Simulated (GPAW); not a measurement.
# The B K edge of AgB₂

AgB₂ (space group P6/mmm, No. 191), with a = 3.000 Å and c = 3.240 Å. The nearest neighbours of the B atom in question are three B at 1.73 Å. GPAW gave the spectrum, with PBE and dipole transitions into the empty bands. One of the 27 atoms of the repeated cell carries a core hole, and the excited electron sits in the lowest empty state. Each line is drawn as a Gaussian of 0.9 eV full width that widens to 3.5 eV at 25 eV.

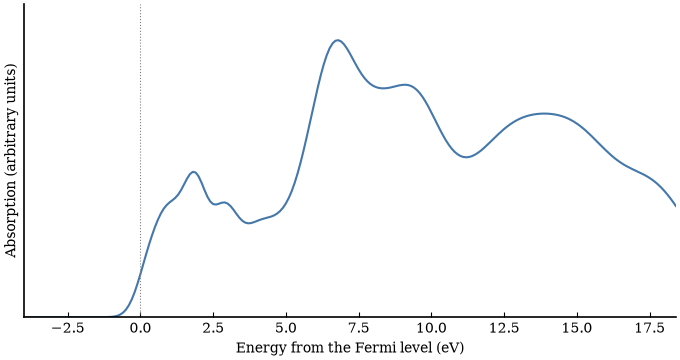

The dipole rule lets the 1s electron go into empty p states of the B atom alone. The strongest maximum lies 6.8 eV above the Fermi level, with others at 1.8 eV, 9.1 eV and 13.9 eV (53 %, 84 % and 73 % of its height). Half of the greatest height is reached at 1.6 eV. Only 6.1 Å part a hole from its images, so a larger cell could change the shape somewhat.

Values given without a source come from calculations.

What the underlying runs cost (GPAW, PBE, AgB2, cutoff 430 eV), all on 4 MPI ranks of Arm Neoverse V2, shared host:

| run | atoms | k-mesh | spectrum's k-mesh | empty bands | core hole | wall time |
| --- | --- | --- | --- | --- | --- | --- |
| SCF | 3 | 9×9×8 | – | – | – | 4.3 s |
| core-level spectrum | 27 | 4×4×4 | 5×5×5 | 138 | XCH | 12 min |
